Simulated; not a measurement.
# Electron–phonon renormalisation of the gap of CdF2, part 2 of 5

Wanted: the zero-point renormalisation and temperature dependence of the gap of CdF2. The cell was relaxed beforehand at this level; its volume lies 4.9 % under that of the starting entry.

DFT LDA, scalar-relativistic, plane waves, PAW; PAW set soft_1.

So far, gap on the ground-state mesh (eV): step 2 (tight relaxation) 2.99; step 3 (effective masses) 2.99.

## Step 4: Linear response at Γ

The response to fields and displacements at Γ gives ε∞, the Born charges and the optical modes.

input.yaml

```yaml
crystal:
  lattice:
    - [0.0, 2.6489442907, 2.6489442907]
    - [2.6489442907, 0.0, 2.6489442907]
    - [2.6489442907, 2.6489442907, 0.0]
  atoms:
    - { symbol: Cd, position: [0.0, 0.0, 0.0] }
    - { symbol: F, position: [0.25, 0.25, 0.25] }
    - { symbol: F, position: [0.75, 0.75, 0.75] }
kpoints:
  mp_grid: { grid: [8, 8, 8] }
hamiltonian:
  xc: lda
  pseudopotentials: { kind: paw, paw: { folder: soft_1 }, xc_functional: pbe }
scf:
  occupations: { method: fixed }
output:
  eigenvalues: true
phonons:
  method: dfpt
  dielectric: true
  rigid_motions: translations
```

Run with:

```bash
$ dft run input.yaml --threads 4 --pin off --max-ram 10240MiB --backend cpu --events-out ev --progress --plain --runs-dir out
```

Numbers of over 12 decimals in the logs are rounded to 6 here.

Output:

```text
[...]
Crystal: 3 atoms, lattice volume = 37.175 Å³
Basis set: ecut = 420 eV, 725 PW (Γ), exchange–correlation on 54×54×54 points (8 copies of the dense FFT grid, shifted against one another)
Bands: 21, of which v1, the nominal top of the filled ones, is band 17 counted from 1 (16 counted from 0)
Symmetry: 48 space group operations
k-points: 95 of 512 (irreducible under 4 space group operations, time reversal used)
[...]
SCF iter   1: F=—  HF=-9711.953327 eV  |F-HF|=—  |Δ(HF+E_count)|=         —  Δρ=2.30e-1  dr2=1.67e1  ethr=3.10e-3  ⟨swp⟩=4.6  Hψ=7473  notcnv=0  defer=179
[...]
SCF iter   9: F=-9706.414109 eV  HF=-9706.414109 eV  |F-HF|=6.00e-11  |Δ(HF+E_count)|=   1.14e-8  Δρ=5.52e-7  dr2=8.47e-11  ethr=1.00e-12  ⟨swp⟩=5.9  Hψ=12768  notcnv=0
SCF 1 converged in 9 iterations: F = -9706.414109 eV  dr2 = 8.47e-11
[...]
DFPT response loops at Γ: preconditioner auto → none (the input reference at scf.mixing.eps_inf says where Resta's filter doesn't serve); β = 0.50; Broyden in place of MSR1
SCF converged after 9 iterations
Free energy (F): -9706.414109 eV
[...]
Internal energy: -9706.414109 eV  (E = F + TS)
E sigma→0 (E₀):  -9706.414109 eV
Fermi energy:    6.790800 eV
[...]
--- Band table (eV; the first three rows and the last of 95) ---
  k-point 0: bands = [... 13 lower, 5.6372, 6.3853, 6.3853, 6.3853, 9.7795, 19.3227, 19.3227, 19.3227]
  k-point 1: bands = [... 13 lower, 5.5438, 6.2312, 6.3764, 6.3764, 10.3940, 18.5970, 19.5788, 19.5788]
  k-point 2: bands = [... 13 lower, 5.2524, 5.6229, 6.3901, 6.3901, 11.7611, 17.4212, 20.2460, 20.2460]
  k-point 94: bands = [... 13 lower, 5.1271, 5.1271, 6.0473, 6.7908, 15.0257, 17.9862, 18.5376, 18.5376]
--- Phonons (Γ-DFPT): 2 representative perturbations + reference, on 95 of 512 k-points (Σ response iterations 8) ---
  k mesh reduced under 4 symmetry operations, with k and −k counted as one. Each operation leaves every solved perturbation unchanged. A smaller set is not considered because the run solves the response to a homogeneous field
  ASR residual: 2.298e-4 → 0.000e0 eV/Å²; symmetrization residual: 4.737e-7 eV/Å²
  ASR residual per site (eV/Å²): 6.96e-5 2.30e-4 2.30e-4
  Γ frequencies (cm⁻¹): 0.00 0.00 0.00 236.87 236.87 236.87 318.20 318.20 318.20
  ε∞ (high-frequency dielectric tensor):
        2.935402    -0.000000    -0.000000
        0.000000     2.935402     0.000000
        0.000000     0.000000     2.935402
  ε⁰ (static dielectric tensor: ions relaxed, cell fixed):
        7.958051     0.000000    -0.000000
        0.000000     7.958051     0.000000
       -0.000000     0.000000     7.958051
  ε⁰ − ε∞ (ionic part):
        5.022648     0.000000    -0.000000
        0.000000     5.022648     0.000000
       -0.000000     0.000000     5.022648
  softest optical mode at Γ: 236.87 cm⁻¹; the repairs (sum rule, projections) moved no ω² at Γ by more than (1.83 cm⁻¹)²
  Born effective charges Z* (e; rows j = field, columns β = displacement):
    site 0:
         2.45888   -0.00000   -0.00000
         0.00000    2.45888    0.00000
         0.00000   -0.00000    2.45888
    site 1:
        -1.22944    0.00000   -0.00000
        -0.00000   -1.22944   -0.00000
         0.00000    0.00000   -1.22944
    site 2:
        -1.22944    0.00000    0.00000
        -0.00000   -1.22944   -0.00000
         0.00000    0.00000   -1.22944
  Z* charge neutrality: 1.677e-5 e pre-enforcement
  k-mesh period / interband length: 30.0 Å / 1.35 Å = 22.12 at k = (0.0000, 0.0000, 0.0000), direct gap 3.394 eV — 14 or more, which is no proof of convergence
  optical modes at Γ without the LO–TO term, one row a degenerate level:
      ω (cm⁻¹)  modes    IR ((D/Å)²/amu)
        236.87      3            14.7356
        318.20      3             0.0000
  optical modes at Γ + LO–TO along q̂ = [1.0000, 0.0000, 0.0000]:
      ω (cm⁻¹)  modes    IR ((D/Å)²/amu)
        236.87      2             9.8237
        318.20      3             0.0000
        390.02      1             4.9119
  optical modes at Γ + LO–TO along q̂ = [0.0000, 1.0000, 0.0000]:
      ω (cm⁻¹)  modes    IR ((D/Å)²/amu)
        236.87      2             9.8237
        318.20      3             0.0000
        390.02      1             4.9119
  optical modes at Γ + LO–TO along q̂ = [0.0000, 0.0000, 1.0000]:
      ω (cm⁻¹)  modes    IR ((D/Å)²/amu)
        236.87      2             9.8237
        318.20      3             0.0000
        390.02      1             4.9119
```

It took 12 s on 4 threads of Arm Neoverse V1, shared host; peak memory 0.55 GiB.

Numbers from this step:

```
VBM k       : -0.5, 0.25, -0.25
point group : m-3m
```

ε∞:

```
2.94 0.00 0.00
0.00 2.94 0.00
0.00 0.00 2.94
```

ε₀ (ions relaxed, fixed cell):

```
7.96 0.00 0.00
0.00 7.96 0.00
0.00 0.00 7.96
```

Born charge (rows field, columns displacement) (e), principal values of the symmetric part by kind of site:

| atom | atoms with these values | low | middle | high | mean |
| --- | --- | --- | --- | --- | --- |
| Cd1 | 1 | 2.46 | 2.46 | 2.46 | 2.46 |
| F2 | 2 | -1.23 | -1.23 | -1.23 | -1.23 |

In full for Cd1:

```
2.46 0.00 0.00
0.00 2.46 0.00
0.00 0.00 2.46
```

Transverse modes. Infrared lines, with heights relative to the strongest:

| position (cm⁻¹) | label | IR intensity ((D/A)^2/amu), degenerate modes summed, relative |
| --- | --- | --- |
| 237 | T1u | 100 |
| 318 | T2g | 0.0 |

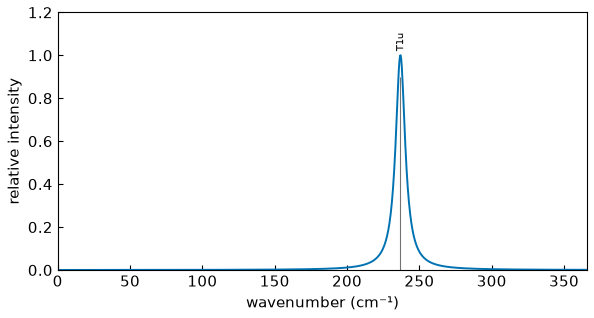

The infrared spectrum, broadened with Lorentzians of width 8 cm⁻¹; bars mark the lines.

No LO-TO term; unit eigenvectors of the mass-weighted matrix. The modes at Γ (shares of kinetic energy by element, %):

| mode | frequency (cm⁻¹) | symmetry | Cd % | F % |
| --- | --- | --- | --- | --- |
| 1 | 0.0 | T1u | 75 | 25 |
| 2 | 0.0 | T1u | 75 | 25 |
| 3 | 0.0 | T1u | 75 | 25 |
| 4 | 236.9 | T1u | 25 | 75 |
| 5 | 236.9 | T1u | 25 | 75 |
| 6 | 236.9 | T1u | 25 | 75 |
| 7 | 318.2 | T2g | 0 | 100 |
| 8 | 318.2 | T2g | 0 | 100 |
| 9 | 318.2 | T2g | 0 | 100 |

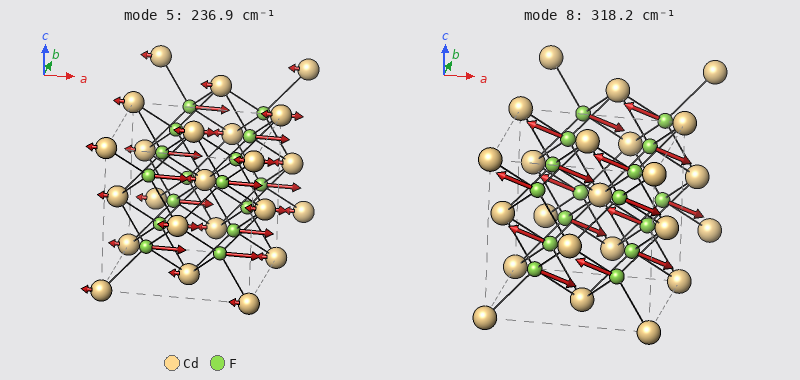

Displacement patterns of modes 5 and 8 at Γ; arrows are exaggerated. 1×2×1 conventional cells are drawn. Some periodic images of atoms are drawn too.

The ions raise the dielectric constant from 2.94 to 7.96, as means over the axes. At Γ itself the modes leave out the LO-TO term; with it the longitudinal polar modes lie above their transverse partners.

## Step 5: Phonons

input.yaml, the sections that differ from step 4:

```yaml
kpoints:
  mp_grid: { grid: [9, 9, 9] }
phonons:
  method: dfpt
  qmesh: [3, 3, 3]
  temperatures: { t_max: 1000, t_step: 50 }
  qpath:
    path:
      - [[0.0, 0.0, 0.0], [0.5, 0.0, 0.5], [0.625, 0.25, 0.625]]
      - [[0.375, 0.375, 0.75], [0.0, 0.0, 0.0], [0.5, 0.5, 0.5], [0.5, 0.25, 0.75], [0.5, 0.0, 0.5]]
    npoints: 10
# crystal, hamiltonian, scf, output: as in step 4
```

Output:

```text
Warning: phonons: the dynamical matrix that this run interpolates holds no multipole term above the dipole-dipole one, and a site of this crystal is no centre of inversion, so its interpolated transverse optical and acoustic branches and sound speeds can stay off near Gamma, and the density of states and the thermodynamics with them. What a run solves at a wave vector of phonons.qpoints, Gamma apart, where the deck admits one, is free of this, and under fd what a larger phonons.supercell samples
[...]
Crystal: 3 atoms, lattice volume = 37.175 Å³
Basis set: ecut = 420 eV, 725 PW (Γ), exchange–correlation on 54×54×54 points (8 copies of the dense FFT grid, shifted against one another)
Bands: 21, of which v1, the nominal top of the filled ones, is band 17 counted from 1 (16 counted from 0)
Symmetry: 48 space group operations
k-points: 35 of 729
[...]
SCF iter   1: F=—  HF=-9711.953585 eV  |F-HF|=—  |Δ(HF+E_count)|=         —  Δρ=2.30e-1  dr2=1.67e1  ethr=3.10e-3  ⟨swp⟩=4.7  Hψ=2759  notcnv=0  defer=67
[...]
SCF iter  10: F=-9706.414247 eV  HF=-9706.414247 eV  |F-HF|=1.82e-12  |Δ(HF+E_count)|=  1.82e-11  Δρ=1.12e-8  dr2=1.41e-14  ethr=1.00e-12  ⟨swp⟩=6.1  Hψ=3744  notcnv=0
SCF 1 converged in 10 iterations: F = -9706.414247 eV  dr2 = 1.41e-14
[...]
k-points: 75 of 729 (irreducible under 8 space group operations, time reversal used)
[...]
SCF iter   3: F=-9706.414247 eV  HF=-9706.414247 eV  |F-HF|=0.00e0  |Δ(HF+E_count)|=    0.00e0  Δρ=6.46e-8  dr2=6.52e-13  ethr=1.00e-12  ⟨swp⟩=1.0  Hψ=3450  notcnv=0
SCF 2 converged in 3 iterations: F = -9706.414247 eV  dr2 = 6.52e-13
[...]
DFPT response loops at q = (0, 0, 0.333333) (fractional): preconditioner auto → Resta (q_TF=auto, 2.688 Å⁻¹)  ε∞=4.5 (no band partly filled); β = 1.00, the filter's whole step (`scf.mixing.beta` (0.50) is not read by the response loops at its default; to damp them type it under 1.00, their step now; it binds the ground state too); Broyden in place of MSR1
[...]
SCF converged after 10 iterations
Free energy (F): -9706.414247 eV
[...]
Internal energy: -9706.414247 eV  (E = F + TS)
E sigma→0 (E₀):  -9706.414247 eV
Fermi energy:    6.761600 eV
[...]
--- Band table (eV; the first three rows and the last of 35) ---
  k-point 0: bands = [... 13 lower, 5.6373, 6.3853, 6.3853, 6.3853, 9.7795, 19.3227, 19.3227, 19.3227]
  k-point 1: bands = [... 13 lower, 5.5640, 6.2708, 6.3772, 6.3772, 10.2745, 18.7232, 19.5264, 19.5264]
  k-point 2: bands = [... 13 lower, 5.3317, 5.7897, 6.3836, 6.3836, 11.4286, 17.6750, 20.0748, 20.0748]
  k-point 34: bands = [... 13 lower, 4.8425, 5.3758, 6.0797, 6.7616, 14.9214, 17.4553, 18.9019, 18.9660]
--- Phonons (Γ-DFPT): 2 representative perturbations + reference (Σ response iterations 8) ---
  ASR residual: 2.331e-7 → 0.000e0 eV/Å²; symmetrization residual: 4.220e-7 eV/Å²
  ASR residual per site (eV/Å²): 8.39e-9 2.33e-7 2.33e-7
  Γ frequencies (cm⁻¹): 0.00 0.00 0.00 236.87 236.87 236.87 318.20 318.20 318.20
  Unit cell's response to a homogeneous field, on a k mesh of 9×9×9: 1 representative field direction (Σ response iterations 7)
  ε∞ (high-frequency dielectric tensor):
        2.935632    -0.000000    -0.000000
        0.000000     2.935632    -0.000000
        0.000000     0.000000     2.935632
  ε⁰ (static dielectric tensor): not given — the deck does not say what the cell's rigid motions are, and on a molecule in a box or a wire the rigid rotations would enter the sum over the modes at Γ. For a crystal or a slab, whose only rigid motions are the translations, set phonons.rigid_motions: translations.
  Born effective charges Z* (e; rows j = field, columns β = displacement):
    site 0:
         2.45887   -0.00000   -0.00000
         0.00000    2.45887    0.00000
         0.00000   -0.00000    2.45887
    site 1:
        -1.22943    0.00000    0.00000
        -0.00000   -1.22943   -0.00000
         0.00000    0.00000   -1.22943
    site 2:
        -1.22943    0.00000    0.00000
        -0.00000   -1.22943   -0.00000
         0.00000    0.00000   -1.22943
  Z* charge neutrality: 1.528e-5 e pre-enforcement
[...]
optical modes at Γ without the LO–TO term, one row a degenerate level:
      ω (cm⁻¹)  modes    IR ((D/Å)²/amu)
        236.87      3            14.7355
        318.20      3             0.0000
  optical modes at Γ + LO–TO along q̂ = [1.0000, 0.0000, 0.0000]:
      ω (cm⁻¹)  modes    IR ((D/Å)²/amu)
        236.87      2             9.8237
        318.20      3             0.0000
        390.01      1             4.9118
  optical modes at Γ + LO–TO along q̂ = [0.0000, 1.0000, 0.0000]:
      ω (cm⁻¹)  modes    IR ((D/Å)²/amu)
        236.87      2             9.8237
        318.20      3             0.0000
        390.01      1             4.9118
  optical modes at Γ + LO–TO along q̂ = [0.0000, 0.0000, 1.0000]:
      ω (cm⁻¹)  modes    IR ((D/Å)²/amu)
        236.87      2             9.8237
        318.20      3             0.0000
        390.01      1             4.9118
--- Phonons (arbitrary-q DFPT): 4 irreducible q on the 3×3×3 mesh ---
  q = [0.0000, 0.0000, 0.0000] (star 1, of the zone-centre solve; hermiticity 1.44e-7, symmetrization 1.44e-12): -0.00 -0.00 -0.00 236.87 236.87 236.87 318.20 318.20 318.20
  q = [0.0000, 0.0000, 0.3333] (star 8, 2 solved perturbations on 405 of 729 k-point pairs; hermiticity 5.16e-7, symmetrization 2.51e-12): 77.34 77.34 156.93 255.75 255.75 305.92 305.92 309.38 370.74
  q = [0.0000, 0.3333, 0.3333] (star 6, 4 solved perturbations in 720 linear systems a pass and spin channel, the states on 225 of 729 k-point pairs; hermiticity 3.09e-7, symmetrization 2.39e-11): 81.84 81.84 177.84 184.99 184.99 194.87 355.55 355.55 406.03
[...]
sum rule: each row above includes the acoustic sum rule's correction from the zone centre's row sums; it moved no ω² by more than (0.06 cm⁻¹)²
  mesh force constants: q→R imaginary residual 0.00e0; ASR residual 2.331e-7 → 0.000e0 eV/Å²; symmetrization residual 5.329e-15 eV/Å²
  interpolated dispersion: 63 rows × 9 modes
  density of states and harmonic sums: on the 21×21×21 q-mesh, interpolated from the force constants of a 3×3×3 supercell (with the dipole–dipole term)
  largest difference from the sums on the solved wave vectors: F 2.52e-2 eV, S 3.48e-5 and C_V 9.50e-6 eV/K
  zero-point energy: 0.129019 eV/cell   skipped modes (ω ≤ 0): 3   left out of the sums: 3.60e-5 of the cell's modes: C_V's classical limit lies that fraction below 3 k_B per atom; for a crystal, a wire or a layer, F and S can be off by more, and a phonons.interpolated_qmesh denser along its periods is the remedy for the sampling
```

Elapsed: 80 s, on 4 threads; peak memory 0.99 GiB.

This step gave:

* free energy: -9706.4142 eV
* VBM k: 0.2222, 0.4444, -0.3333
* ε static absent: rigid_motions_undeclared
* lowest on path: 0 cm⁻¹
* zero point energy: 0.1290 eV/cell
* unstable on mesh: no
* share imaginary: 0
* highest frequency: 410.2 cm⁻¹
* mean frequency: 231.2 cm⁻¹
* Debye temperature moment2: 471 K, from the second moment of the spectrum
* log mean frequency: 203.7 cm⁻¹
* gap on the ground-state mesh: 3.018 eV

LO-TO term included. Phonon branches along the path, in cm⁻¹:

| point | branch 1 | branch 2 | branch 3 | branch 4 | branch 5 | branch 6 | branch 7 | branch 8 | branch 9 |
| --- | --- | --- | --- | --- | --- | --- | --- | --- | --- |
| Γ | 0 | 0 | 0 | 237 | 237 | 318 | 318 | 318 | 390 |
| X | 111 | 114 | 114 | 153 | 153 | 201 | 365 | 365 | 410 |
| U | 107 | 126 | 142 | 179 | 190 | 216 | 350 | 355 | 404 |
| jump to K | 107 | 126 | 142 | 179 | 190 | 216 | 350 | 355 | 404 |
| Γ | 0 | 0 | 0 | 237 | 237 | 318 | 318 | 318 | 390 |
| L | 87 | 87 | 186 | 268 | 268 | 297 | 297 | 306 | 363 |
| W | 114 | 136 | 139 | 159 | 159 | 291 | 291 | 376 | 404 |
| X | 111 | 114 | 114 | 153 | 153 | 201 | 365 | 365 | 410 |

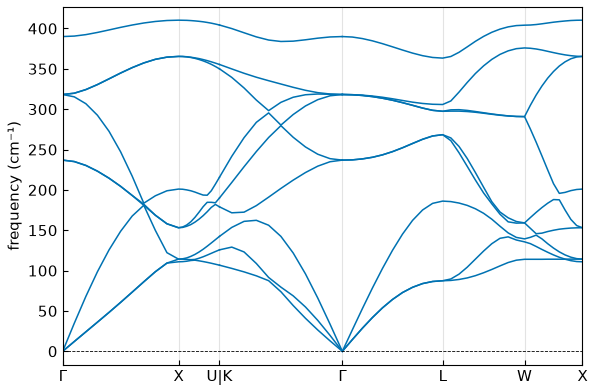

Phonon branches along the path.

The phonon density of states has structure finer than the step of the table below, so its rows give means over 20 cm⁻¹, whole bins alone (the curve runs from 2.5 to 412 cm⁻¹). Peaks (cm⁻¹: height): 92.5: 0.0409, 132.5: 0.0258, 172.5: 0.0495, 287.5: 0.0208, 322.5: 0.0334, 402.5: 0.0349.

Tetrahedra on 21 21 21, mean over bins of 5 cm⁻¹. The phonon density of states by wavenumber; means over each step:

| wavenumber (cm⁻¹) | phonon density of states (1/cm⁻¹/cell) |
| --- | --- |
| 20 | 9.7e-4 |
| 40 | 0.00382 |
| 60 | 0.00928 |
| 80 | 0.0238 |
| 100 | 0.0381 |
| 120 | 0.0242 |
| 140 | 0.0170 |
| 160 | 0.0319 |
| 180 | 0.0390 |
| 200 | 0.0240 |
| 220 | 0.0223 |
| 240 | 0.0213 |
| 260 | 0.0189 |
| 280 | 0.0168 |
| 300 | 0.0201 |
| 320 | 0.0303 |
| 340 | 0.0302 |
| 360 | 0.0264 |
| 380 | 0.0217 |
| 400 | 0.0286 |

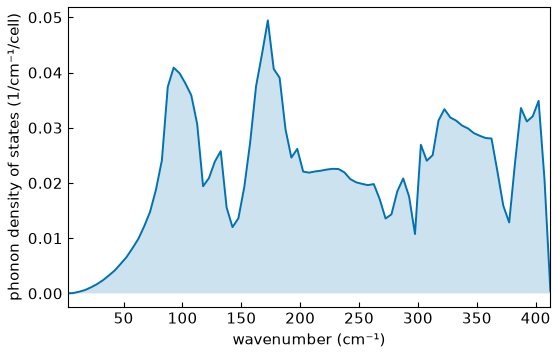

Phonon density of states, plotted against wavenumber.

[end of part 2 of 5]

[Launcher and loader lines and one remark on files are left out of these logs.]

[Logs are printed without paths, hosts, clocks, repeated set-up lines and the standing remarks that a program may print on its own settings, such as how far it seeks lower states.]

[Hosts, paths, dates, database ids (printed as entryN), source tags and the programs' standing remarks are cut or masked in the printed files.]
